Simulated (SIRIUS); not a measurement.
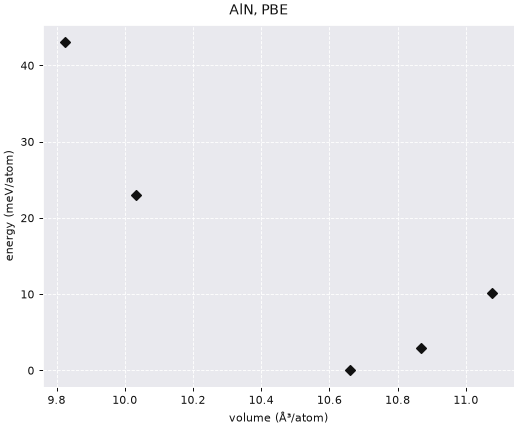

The figure shows the energy against volume for AlN, space group P6_3mc (No. 186).

Starting cell:
```xyz
4
Lattice="3.1130 0.0000 0.0000 -1.5565 2.6959 0.0000 0.0000 0.0000 4.9810" Properties=species:S:1:pos:R:3 pbc="T T T"
Al    1.5565    0.8986    2.4905
Al    0.0000    1.7973    0.0000
N     1.5565    0.8986    4.3833
N     0.0000    1.7973    1.8928
```

Method: all-electron LAPW DFT, no spin polarisation; energies at scaled volumes of the given cell, shape and fractions fixed, counted from the fit's minimum, third-order Birch-Murnaghan fit (SIRIUS 7.12.0). Level: PBE.

```
         setting                                                              value
          k mesh                                                            10×10×6
     occupations                                                        Fermi–Dirac
  smearing width                                                            0.05 eV
      potentials                                               all electron FP LAPW
program settings  basis apw+lo standard, gk cutoff 4.96 1/bohr, pw cutoff 26 1/bohr
```

The points at volume 10.24 Å³/atom and 10.45 Å³/atom are left out of the plot. What values does the calculation give there?

```json
{"volume (Å³/atom)": "10.24", "energy (meV/atom)": "9.59"}
{"volume (Å³/atom)": "10.45", "energy (meV/atom)": "2.08"}
```

Caveats: shape and atomic fractions are frozen while scaling, which makes layered, chain and framework solids too stiff.

The PBE equation of state behind this (4 atoms in its input) took 24 min of wall time on 2 threads of Arm Neoverse V2. The host was shared, so the time is rough.
